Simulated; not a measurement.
# ZnSe (F-43m): H_i (bond centre, by Se), q = 0

Wanted: the geometry of H_i (bond centre, by Se) at charge 0 in ZnSe (F-43m), and the states that it brings. We take a cell of 54 host atoms with 1 H put in.

Calculated with an electronic-structure code; plane-wave PAW DFT, r2SCAN; relaxation and single points of a defect supercell.

### Step 1. Starting point

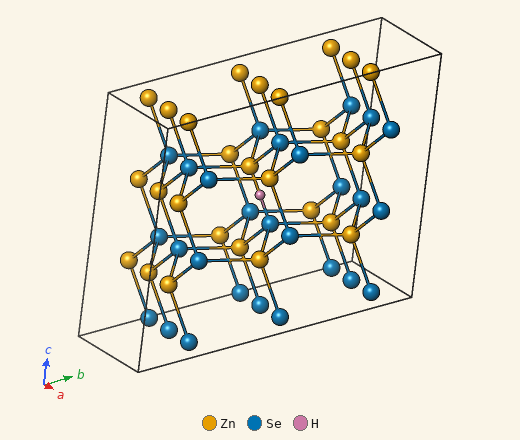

Start, viewed slightly off an axis; zinc orange, selenium blue, hydrogen pink.

The cell holds 55 atoms: 27 Zn, 27 Se and 1 H. Its edges and angles: a = 12.017 Å, b = 12.017 Å, c = 12.017 Å, α = 60.0°, β = 60.0°, γ = 60.0°. It derives from ZnSe (space group F-43m). Nearest the centre at fractional (0.375, 0.375, 0.542): H55 at 0.00 Å, Zn29 at 1.23 Å, Se28 at 1.23 Å, Se30 at 3.09 Å, Se24 at 3.09 Å, Se12 at 3.09 Å, Zn45 at 3.09 Å, Zn33 at 3.09 Å.

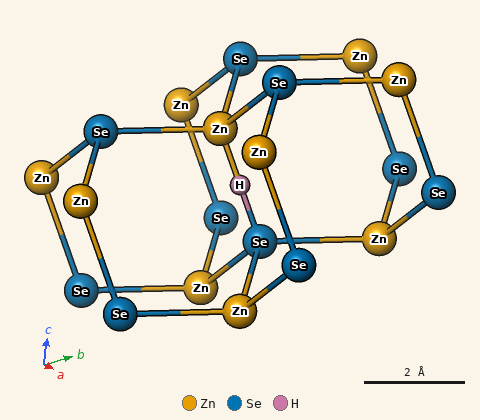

The atoms within 5 Å of the centre.

As a file:

```xyz
55
Lattice="0.0000 8.4973 8.4973 8.4973 0.0000 8.4973 8.4973 8.4973 0.0000" Properties=species:S:1:pos:R:3 pbc="T T T"
Zn    0.0000    0.0000    0.0000
Se    1.4162    1.4162    1.4162
Zn    2.8324    2.8324    0.0000
Se    4.2487    4.2487    1.4162
Zn    5.6649    5.6649    0.0000
Se    7.0811    7.0811    1.4162
Zn    2.8324    0.0000    2.8324
Se    4.2487    1.4162    4.2487
Zn    5.6649    2.8324    2.8324
Se    7.0811    4.2487    4.2487
Zn    8.4973    5.6649    2.8324
Se    9.9135    7.0811    4.2487
Zn    5.6649    0.0000    5.6649
Se    7.0811    1.4162    7.0811
Zn    8.4973    2.8324    5.6649
Se    9.9135    4.2487    7.0811
Zn   11.3298    5.6649    5.6649
Se   12.7460    7.0811    7.0811
Zn    0.0000    2.8324    2.8324
Se    1.4162    4.2487    4.2487
Zn    2.8324    5.6649    2.8324
Se    4.2487    7.0811    4.2487
Zn    5.6649    8.4973    2.8324
Se    7.0811    9.9135    4.2487
Zn    2.8324    2.8324    5.6649
Se    4.2487    4.2487    7.0811
Zn    5.6649    5.6649    5.6649
Se    7.0811    7.0811    7.0811
Zn    8.4973    8.4973    5.6649
Se    9.9135    9.9135    7.0811
Zn    5.6649    2.8324    8.4973
Se    7.0811    4.2487    9.9135
Zn    8.4973    5.6649    8.4973
Se    9.9135    7.0811    9.9135
Zn   11.3298    8.4973    8.4973
Se   12.7460    9.9135    9.9135
Zn    0.0000    5.6649    5.6649
Se    1.4162    7.0811    7.0811
Zn    2.8324    8.4973    5.6649
Se    4.2487    9.9135    7.0811
Zn    5.6649   11.3298    5.6649
Se    7.0811   12.7460    7.0811
Zn    2.8324    5.6649    8.4973
Se    4.2487    7.0811    9.9135
Zn    5.6649    8.4973    8.4973
Se    7.0811    9.9135    9.9135
Zn    8.4973   11.3298    8.4973
Se    9.9135   12.7460    9.9135
Zn    5.6649    5.6649   11.3298
Se    7.0811    7.0811   12.7460
Zn    8.4973    8.4973   11.3298
Se    9.9135    9.9135   12.7460
Zn   11.3298   11.3298   11.3298
Se   12.7460   12.7460   12.7460
H     7.7892    7.7892    6.3730
```

The host's dielectric constants go in as inputs: 7.48 for the electrons alone, 10.54 with the ions, computed on the host (DFPT, PBEsol, on the r2SCAN cell), and a cell off the functional's own equilibrium shifts the ionic part.

The cell's shortest repeat is 12.0 Å.

The total moment is held at 1 μB.

### Step 2. Geometry, r2SCAN

Each atom starts 0.05 Å or so off its site in a random direction: a symmetric start keeps its symmetry, and would miss off-centre moves and Jahn–Teller distortions. Forces are taken at one point at (¼, ¼, ¼). The electron count is odd, so at least one spin is unpaired; this run locks the moment at 1 μB.

Contents of q0_M1.relax/input.yaml:

```yaml
crystal:
  lattice:
    - [0.0, 2.8324425, 2.8324425]
    - [2.8324425, 0.0, 2.8324425]
    - [2.8324425, 2.8324425, 0.0]
  atoms:
    - { symbol: Zn, position: [0.0, 0.0, 0.0] }
    - { symbol: Se, position: [0.25, 0.25, 0.25] }
  supercell: [3, 3, 3]
  defects: [{ interstitial: { symbol: H, position: [0.375, 0.375, 0.541667] } }]
basis:
  ecutwfc: 500
  xc_grid: 2
hamiltonian:
  xc: r2scan
  pseudopotentials: { kind: paw, paw: { folder: soft_1 } }
kpoints:
  mp_grid: { grid: [1, 1, 1], shift: [0.25, 0.25, 0.25] }
magnetization:
  spin_polarized: true
  initial_magnetization: 1
  spin_locking: { lock_magnetization: hard }
scf:
  occupations: { method: fixed }
  max_iter: 80
output:
  forces: true
  charged_corrections: { epsilon: 7.48, static_epsilon: 10.54 }
relax:
  f_tol: 0.02
  max_steps: 80
  random_displacement: { amplitude: 0.05, seed: 4426 }
checkpoint:
  write: "../q0_M1.relax.run"
  compress: false
  write_wavefunctions: true
  write_every: 100000
```

Launch:

```
dft run input.yaml --threads 4 --pin off --max-ram 15073MiB --backend cpu --events-out ev --progress --plain --runs-dir out
```

Numbers of over 12 decimals in the logs are rounded to 6 here.

Log:

```text
[... repeated set-up lines and file paths are left out, and long positions are rounded to six places ...]
Warning: This run holds its total moment fixed (magnetization.spin_locking.lock_magnetization: hard) and mixes its density by anderson or broyden (scf.mixing.algorithm, typed or taken by auto). [...]
Engine: dft, aarch64-unknown-linux-gnu
Pseudopotentials: kind: paw
Pseudopotential: Zn, paw, valence charge 12, recommended cutoff 500 eV (meta_gga), soft_1/Zn.paw
Pseudopotential: Se, paw, valence charge 16, recommended cutoff 500 eV (meta_gga), soft_1/Se.paw
Pseudopotential: H, paw, valence charge 1, recommended cutoff 500 eV (meta_gga), soft_1/H.paw
Functional definition: r2SCAN
  parameter k0 = 0.174
  parameter k1 = 0.065
  parameter a1 = 4.9479
  exchange = r2scan_x(k0 = k0, k1 = k1, a1 = a1)
  correlation = r2scan_c
Crystal: 55 atoms, lattice volume = 1227.092 Å³
Basis set: ecut = 500 eV, 30923 PW (Γ), exchange–correlation on 180×180×180 points (8 copies of the dense FFT grid, shifted against one another)
Bands: 455, of which v1, the nominal top of the filled ones, is band 379 counted from 1 (378 counted from 0)
Symmetry: 1 space group operations
k-points: 1
Non-local potential: Zn, projectors of the file, l = 0: 2, l = 1: 2, l = 2: 3, l = 3: 1
Non-local potential: Se, projectors of the file, l = 0: 2, l = 1: 2, l = 2: 3, l = 3: 1
Non-local potential: H, projectors of the file, l = 0: 2, l = 1: 1
PAW form: soft (Blöchl's): semilocal exchange-correlation on the pseudo side does not see the compensation charge
PAW frozen core: Zn, regenerated for the run's functional (the file was generated under x = pbe(κ = 0.804, μ = 0.219515), c = pbe(β = 0.066725))
PAW frozen core: Se, regenerated for the run's functional (the file was generated under x = pbe(κ = 0.804, μ = 0.219515), c = pbe(β = 0.066725))
PAW one-centre angular grid: Zn, 590 points (default); XC on 160 Gauss nodes
PAW one-centre angular grid: Se, 590 points (default); XC on 160 Gauss nodes
PAW one-centre angular grid: H, 302 points (default); XC on 160 Gauss nodes
Initial density: superposition of atomic densities (chi_scale 0.1, normalization cell, long waves kept (reshape's long-wave potential 0.03 eV rms))
Starting moments: Σ|m| = 1 μB on 55 of 55 sites
Initial wavefunctions: pseudopotential atomic-orbital guess
Functional: x = r2scan, c = r2scan; τ floored in thin density (d = 2e-4 eV/Å³)
SCF iter   1: F=—  HF=-237763.988179 eV  |F-HF|=—  |Δ(HF+E_count)|=         —  Δρ=3.71e-2 (↑3.57e-2 ↓3.71e-2)  dr2=3.63e1  dr2_τ=5.90e-2  dr2_m=3.45e-2  M=1.000 μB ∫|m|=1.021 μB  β_m=1.20  ethr=3.10e-3  ⟨swp⟩=5.0  Hψ=2936  notcnv=0  defer=140
preconditioner: auto → Resta (q_TF=auto, 2.517 Å⁻¹)  ε∞=4.3  [insulator: Δε(μ)=0.574 eV  Ē_g=12.832 eV  n_scr=330 (ndim 8)  ℏωp=23.4 eV  f_vac=0.055  ε∞_Penn≈4.3]
spin=Collinear: Resta preconditioning applied to the charge; magnetization (m = ρ↑ − ρ↓) channel mixes plain (no charge-response kernel on spin).
SCF iter   2: F=—  HF=-237757.278490 eV  |F-HF|=—  |Δ(HF+E_count)|=    6.71e0  Δρ=1.93e-2 (↑1.93e-2 ↓1.93e-2)  dr2=1.12e1  dr2_τ=1.80e-2  dr2_m=1.20e-3  M=1.000 μB ∫|m|=1.060 μB  β_m=1.20  ethr=3.10e-3  ⟨swp⟩=2.5  Hψ=1456  notcnv=0  defer=141  κ⁻¹=1.0e0(r=1)
SCF iter   3: F=—  HF=-237755.227306 eV  |F-HF|=—  |Δ(HF+E_count)|=    2.05e0  Δρ=6.59e-3 (↑6.59e-3 ↓6.37e-3)  dr2=1.45e0  dr2_τ=3.41e-3  dr2_m=1.45e-3  M=1.000 μB ∫|m|=1.094 μB  β_m=1.20  ethr=1.49e-3  ⟨swp⟩=3.0  Hψ=1369  notcnv=0  defer=149  κ⁻¹=1.4e-2(r=2)
SCF iter   4: F=—  HF=-237755.054000 eV  |F-HF|=—  |Δ(HF+E_count)|=   1.73e-1  Δρ=2.25e-3 (↑1.84e-3 ↓2.25e-3)  dr2=1.93e-1  dr2_τ=6.22e-4  dr2_m=3.02e-3  M=1.000 μB ∫|m|=1.105 μB  β_m=1.20  ethr=1.92e-4  ⟨swp⟩=3.0  Hψ=1783  notcnv=0  defer=149  κ⁻¹=4.6e-3(r=3)
SCF iter   5: F=—  HF=-237755.209474 eV  |F-HF|=—  |Δ(HF+E_count)|=   1.55e-1  Δρ=1.89e-3 (↑1.89e-3 ↓1.74e-3)  dr2=1.03e-1  dr2_τ=2.48e-4  dr2_m=3.99e-4  M=1.000 μB ∫|m|=1.106 μB  β_m=1.20  ethr=2.55e-5  ⟨swp⟩=3.0  Hψ=1263  notcnv=0  defer=149  κ⁻¹=1.5e-3(r=4)
SCF iter   6: F=—  HF=-237755.184666 eV  |F-HF|=—  |Δ(HF+E_count)|=   2.48e-2  Δρ=8.35e-4 (↑8.12e-4 ↓8.35e-4)  dr2=2.30e-2  dr2_τ=5.02e-5  dr2_m=1.84e-5  M=1.000 μB ∫|m|=1.105 μB  β_m=1.20  ethr=1.36e-5  ⟨swp⟩=3.0  Hψ=1263  notcnv=0  defer=149  κ⁻¹=1.8e-4(r=5)
SCF iter   7: F=—  HF=-237755.167831 eV  |F-HF|=—  |Δ(HF+E_count)|=   1.68e-2  Δρ=3.32e-4 (↑3.04e-4 ↓3.32e-4)  dr2=2.47e-3  dr2_τ=1.58e-5  dr2_m=2.33e-5  M=1.000 μB ∫|m|=1.103 μB  β_m=1.20  ethr=3.04e-6  ⟨swp⟩=2.5  Hψ=1526  notcnv=0  defer=149  κ⁻¹=9.1e-5(r=6)
SCF iter   8: F=—  HF=-237755.171385 eV  |F-HF|=—  |Δ(HF+E_count)|=   3.55e-3  Δρ=2.53e-4 (↑2.53e-4 ↓2.44e-4)  dr2=1.43e-3  dr2_τ=5.10e-6  dr2_m=1.90e-6  M=1.000 μB ∫|m|=1.105 μB  β_m=1.20  ethr=3.26e-7  ⟨swp⟩=3.0  Hψ=1670  notcnv=0  defer=149  κ⁻¹=6.9e-6(r=7)
SCF iter   9: F=—  HF=-237755.174285 eV  |F-HF|=—  |Δ(HF+E_count)|=   2.90e-3  Δρ=1.79e-4 (↑1.73e-4 ↓1.79e-4)  dr2=8.66e-4  dr2_τ=1.74e-6  dr2_m=2.27e-6  M=1.000 μB ∫|m|=1.105 μB  β_m=1.20  ethr=1.89e-7  ⟨swp⟩=2.0  Hψ=1529  notcnv=0  defer=149  κ⁻¹=2.9e-6(r=8)
SCF iter  10: F=—  HF=-237755.174597 eV  |F-HF|=—  |Δ(HF+E_count)|=   3.12e-4  Δρ=8.17e-5 (↑8.17e-5 ↓8.05e-5)  dr2=2.45e-4  dr2_τ=4.06e-7  dr2_m=3.22e-7  M=1.000 μB ∫|m|=1.104 μB  β_m=1.20  ethr=1.14e-7  ⟨swp⟩=2.0  Hψ=1201  notcnv=0  defer=149  κ⁻¹=1.1e-6(r=8)
SCF iter  11: F=—  HF=-237755.174448 eV  |F-HF|=—  |Δ(HF+E_count)|=   1.49e-4  Δρ=4.39e-5 (↑4.29e-5 ↓4.39e-5)  dr2=7.67e-5  dr2_τ=1.41e-7  dr2_m=2.31e-7  M=1.000 μB ∫|m|=1.104 μB  β_m=1.20  ethr=3.23e-8  ⟨swp⟩=2.0  Hψ=1218  notcnv=0  defer=149  κ⁻¹=4.0e-6(r=8)
SCF iter  12: F=—  HF=-237755.174367 eV  |F-HF|=—  |Δ(HF+E_count)|=   8.12e-5  Δρ=1.22e-5 (↑1.22e-5 ↓1.06e-5)  dr2=5.18e-6  dr2_τ=2.44e-8  dr2_m=2.03e-7  M=1.000 μB ∫|m|=1.104 μB  β_m=1.20  ethr=1.32e-9  ⟨swp⟩=3.0  Hψ=3362  notcnv=0  κ⁻¹=1.2e-5(r=8)
SCF iter  13: F=-237755.174366 eV  HF=-237755.174365 eV  |F-HF|=1.26e-6  |Δ(HF+E_count)|=   1.55e-6  Δρ=1.06e-5 (↑1.06e-5 ↓1.04e-5)  dr2=2.20e-6  dr2_τ=4.16e-9  dr2_m=1.14e-8  M=1.000 μB ∫|m|=1.104 μB  ethr=6.84e-10  ⟨swp⟩=4.0  Hψ=2919  notcnv=0
SCF 1 converged in 13 iterations: F = -237755.174366 eV  dr2 = 2.20e-6
  greatest PAW one-centre occupation: 1.000 electrons in one spin orbital (limit 2), on the Se atom at site 27 (counted from 0), in its partial waves of l = 2
relax step   1: F+E_penalty+E_count = -237755.17436638 eV  Δ(F+E_penalty+E_count) = +0.000e0 eV  max|allowed force component| = 7.054e0 eV/Å  Δτ_max = 0.0000 Å  (13 SCF iters, dr2 threshold 1.00e-5 eV, accepted)
[...]
SCF iter   1: F=—  HF=-237759.430819 eV  |F-HF|=—  |Δ(HF+E_count)|=         —  Δρ=2.38e-4 (↑2.38e-4 ↓2.28e-4)  dr2=1.67e-3  dr2_τ=8.39e-4  dr2_m=4.02e-5  M=1.000 μB ∫|m|=1.141 μB  β_m=1.20  ethr=1.35e-6  ⟨swp⟩=6.5  Hψ=2511  notcnv=0  defer=149
SCF iter   2: F=—  HF=-237759.434641 eV  |F-HF|=—  |Δ(HF+E_count)|=   3.82e-3  Δρ=1.55e-4 (↑1.52e-4 ↓1.55e-4)  dr2=5.17e-4  dr2_τ=1.89e-6  dr2_m=2.11e-6  M=1.000 μB ∫|m|=1.141 μB  β_m=1.20  ethr=2.21e-7  ⟨swp⟩=3.0  Hψ=1936  notcnv=0  defer=149  κ⁻¹=1.0e0(r=1)
SCF iter   3: F=—  HF=-237759.434622 eV  |F-HF|=—  |Δ(HF+E_count)|=   1.95e-5  Δρ=9.92e-5 (↑9.92e-5 ↓9.90e-5)  dr2=2.03e-4  dr2_τ=5.29e-7  dr2_m=1.49e-7  M=1.000 μB ∫|m|=1.141 μB  β_m=1.20  ethr=6.82e-8  ⟨swp⟩=2.0  Hψ=1528  notcnv=0  defer=147  κ⁻¹=5.1e-2(r=2)
SCF iter   4: F=—  HF=-237759.434637 eV  |F-HF|=—  |Δ(HF+E_count)|=   1.53e-5  Δρ=2.66e-5 (↑2.66e-5 ↓2.47e-5)  dr2=1.88e-5  dr2_τ=5.08e-8  dr2_m=2.23e-7  M=1.000 μB ∫|m|=1.141 μB  β_m=1.20  ethr=2.69e-8  ⟨swp⟩=2.0  Hψ=1529  notcnv=0  defer=140  κ⁻¹=2.8e-3(r=3)
SCF iter   5: F=—  HF=-237759.435324 eV  |F-HF|=—  |Δ(HF+E_count)|=   6.87e-4  Δρ=1.52e-5 (↑1.31e-5 ↓1.52e-5)  dr2=7.64e-6  dr2_τ=1.31e-8  dr2_m=7.98e-8  M=1.000 μB ∫|m|=1.141 μB  β_m=1.20  ethr=2.48e-9  ⟨swp⟩=2.5  Hψ=1528  notcnv=0  defer=140  κ⁻¹=1.4e-3(r=4)
SCF iter   6: F=—  HF=-237759.435327 eV  |F-HF|=—  |Δ(HF+E_count)|=   2.85e-6  Δρ=5.86e-6 (↑5.86e-6 ↓5.06e-6)  dr2=1.41e-6  dr2_τ=2.57e-9  dr2_m=4.03e-8  M=1.000 μB ∫|m|=1.141 μB  β_m=1.20  ethr=1.01e-9  ⟨swp⟩=2.0  Hψ=1527  notcnv=0  defer=140  κ⁻¹=3.8e-4(r=5)
SCF iter   7: F=—  HF=-237759.435327 eV  |F-HF|=—  |Δ(HF+E_count)|=   2.08e-7  Δρ=2.22e-6 (↑2.22e-6 ↓2.07e-6)  dr2=3.16e-7  dr2_τ=5.85e-10  dr2_m=1.59e-9  M=1.000 μB ∫|m|=1.141 μB  β_m=1.20  ethr=1.86e-10  ⟨swp⟩=2.5  Hψ=1339  notcnv=0  defer=140  κ⁻¹=6.8e-5(r=6)
SCF iter   8: F=—  HF=-237759.435327 eV  |F-HF|=—  |Δ(HF+E_count)|=   1.04e-7  Δρ=1.33e-6 (↑1.21e-6 ↓1.33e-6)  dr2=7.75e-8  dr2_τ=1.98e-10  dr2_m=1.42e-9  M=1.000 μB ∫|m|=1.141 μB  β_m=1.20  ethr=1.32e-11  ⟨swp⟩=4.5  Hψ=2865  notcnv=0  κ⁻¹=1.8e-5(r=7)
SCF iter   9: F=-237759.435327 eV  HF=-237759.435327 eV  |F-HF|=4.69e-9  |Δ(HF+E_count)|=   6.20e-8  Δρ=7.88e-7 (↑7.88e-7 ↓7.66e-7)  dr2=1.89e-8  dr2_τ=4.44e-11  dr2_m=1.19e-10  M=1.000 μB ∫|m|=1.141 μB  ethr=1.02e-11  ⟨swp⟩=4.0  Hψ=2650  notcnv=0
SCF 7 converged in 9 iterations: F = -237759.435327 eV  dr2 = 1.89e-8
relax step   7: F+E_penalty+E_count = -237759.43532702 eV  Δ(F+E_penalty+E_count) = -8.215e-4 eV  max|allowed force component| = 7.772e-3 eV/Å  Δτ_max = 0.0126 Å  (9 SCF iters, accepted)
NSCF: frozen V_eff on 1 k-points
the band table was solved once a step of the walk had ended and its energy, with any forces and stress, was formed, with the checks that follow a solve (3303 applications of the Hamiltonian). They found nothing against the state; [...]
iter 1 solved again at ethr=2.49e-12 eV; its pass at ethr=3.10e-3 eV (dr2=1.88e-8 eV) is discarded
SCF iter   1: F=—  HF=-237759.435327 eV  |F-HF|=—  |Δ(HF+E_count)|=         —  Δρ=7.88e-7 (↑7.88e-7 ↓7.65e-7)  dr2=1.88e-8  dr2_τ=4.43e-11  dr2_m=1.20e-10  M=1.000 μB ∫|m|=1.141 μB  β_m=1.20  ethr=2.49e-12  ⟨swp⟩=3.0  Hψ=3071  notcnv=0
SCF iter   2: F=-237759.435327 eV  HF=-237759.435327 eV  |F-HF|=3.64e-9  |Δ(HF+E_count)|=   2.76e-9  Δρ=5.83e-7 (↑5.83e-7 ↓5.79e-7)  dr2=1.18e-8  dr2_τ=2.44e-11  dr2_m=7.57e-12  M=1.000 μB ∫|m|=1.141 μB  ethr=2.49e-12  ⟨swp⟩=3.0  Hψ=1677  notcnv=0
SCF 8 converged in 2 iterations: F = -237759.435327 eV  dr2 = 1.18e-8
NSCF: frozen V_eff on 1 k-points
the band table was solved once a step of the walk had ended and its energy, with any forces and stress, was formed, with the checks that follow a solve (2389 applications of the Hamiltonian). They found nothing against the state; [...]
SCF converged after 2 iterations
Stability not checked: this state was not tested for a lower state beside it, because the mixer in use, unlike msr1, does not test its closes by its own steps (another_mixer; see scf.mixing.algorithm and scf.lower_state_search)
Magnetization: 1.0000 μB (379.0000 up, 378.0000 down)
Absolute magnetization: 1.1459 μB (∫|ρ↑−ρ↓|, with the PAW one-centre terms)
Spin contamination: 0.0043 ħ² per cell (⟨S²⟩ above its minimum at these occupations)
Per-site moments (μB) at R_I (Å): [(2.4168440334883976e-5, 1.007334), (0.000560897, 1.007334), (-2.338256383606282e-5, 1.009321), [... 52 left out ...]
Free energy (F): -237759.435327 eV
Harris-Foulkes:  -237759.435327 eV  (|F-HF|=3.64e-9)
Internal energy: -237759.435327 eV  (E = F + TS)
E sigma→0 (E₀):  -237759.435327 eV
Fermi energy:    7.684014 (↑ 7.684014, ↓ 6.215681) eV
--- Per-component energies (eV) ---
  E_band       = -10933.859582
  E_kinetic    = 6972.224244
  E_local      = -131100.021600  (includes V_loc(G=0)·N_el)
  E_nonlocal   = 12760.244951
  E_hartree    = 60724.648754
  E_xc         = -4079.912694
  E_vxc        = -4023.049001  (∫ρ·V_xc dr)
  E_paw        = -109573.956874  (= ΣΔE_a)
  E_vpaw       = -17192.954632  (= ΣTr[D̂ρ^β])
  E_aug_tail   = 0.001847  (compensation charges beyond the density's cutoff)
  E_vtau       = 200.397734  (kinetic-family band-sum trace: ∫τ·v_τ [+ j·A + Jᵃ·Aᵃ] dr)
  E_ewald      = -73410.084780
  E_core_change = -52.579175  (= ΣΔE_core)
  E_smearing   = -0.000000  (= −TS)
  E_closure    = -0.000000  (closes the sum)
  Σ components = -237759.435327   (vs F -237759.435327, Δ=0.00e0)
--- Forces (eV/Å), atoms counted from 1 ---
  atom   1  Zn    -0.00148619    -0.00149316     0.00132917
  atom   2  Se     0.00112252     0.00015513    -0.00236811
  [... 9 atoms left out ...]
  atom  12  Se    -0.00068533     0.00510097    -0.00329273
  [... 11 atoms left out ...]
  atom  24  Se     0.00379115    -0.00021090    -0.00103481
  [... 2 atoms left out ...]
  atom  27  Zn    -0.00383044    -0.00543427     0.00395318
  atom  28  Se     0.00433502     0.00464602     0.00276788
  atom  29  Zn     0.00512816     0.00469839    -0.00321148
  atom  30  Se    -0.00065222     0.00235348    -0.00316218
  [... 2 atoms left out ...]
  atom  33  Zn    -0.00331579    -0.00332033    -0.00148589
  [... 11 atoms left out ...]
  atom  45  Zn    -0.00165664    -0.00335347     0.00019507
  [... 1 atom left out ...]
  atom  47  Zn    -0.00483970    -0.00332956     0.00366827
  [... 7 atoms left out ...]
  atom  55  H     -0.00710581    -0.00671000     0.00169402
  max |Σ_I F_I| component: 5.71e-4 eV/Å
--- Band table (eV) ---
  k-point 0 ↑: bands = ["-41.4179", "-41.3893", "-41.3783", "-41.3202", [... 447 left out ...] "14.3732", "14.4151", "14.4703", "14.4911"]
  k-point 0 ↓: bands = ["-41.3283", "-41.3204", "-41.3203", "-41.3168", [... 447 left out ...] "14.3849", "14.4379", "14.4841", "14.4999"]
--- Relaxed structure (7 steps of the walk, 7 accepted, 0 SCFs on fresh bases) ---
  F+E_penalty+E_count = -237759.43532702 eV   max|allowed force component| = 7.772e-3 eV/Å
  atoms:
    - { symbol: Zn, position: [-0.000553, 0.000228, 0.003271] }
    - { symbol: Se, position: [0.081517, 0.082264, 0.088043] }
    [... 9 atoms left out ...]
    - { symbol: Se, position: [0.075497, 0.417180, 0.758037] }
    [... 11 atoms left out ...]
    - { symbol: Se, position: [0.416404, 0.076248, 0.758036] }
    [... 2 atoms left out ...]
    - { symbol: Zn, position: [0.332824, 0.333491, 0.322481] }
    - { symbol: Se, position: [0.436412, 0.437194, 0.357542] }
    - { symbol: Zn, position: [0.320300, 0.321042, 0.700686] }
    - { symbol: Se, position: [0.416409, 0.417176, 0.752512] }
    [... 2 atoms left out ...]
    - { symbol: Zn, position: [0.331863, 0.679126, 0.325478] }
    [... 11 atoms left out ...]
    - { symbol: Zn, position: [0.678333, 0.332553, 0.325453] }
    [... 1 atom left out ...]
    - { symbol: Zn, position: [0.666125, 0.332574, 0.668280] }
    [... 7 atoms left out ...]
    - { symbol: H, position: [0.368582, 0.369409, 0.533906] }
```

Wall time 13 min (4 threads of Arm Neoverse V2, shared host); peak memory 8 GiB.

[end of part 1 of 2]

[Logs are printed without paths, hosts, clocks, repeated set-up lines and the standing remarks that a program may print on its own settings, such as how far it seeks lower states.]

[Hosts, paths, dates, database ids (printed as entryN), source tags and the programs' standing remarks are cut or masked in the printed files.]

[A defect's name tells the site on which it was built; relaxed atoms can leave that site.]

[For some hosts the program warned that the k-mesh of the response run may be too coarse for force constants and the static dielectric constant; such warnings are not shown here.]
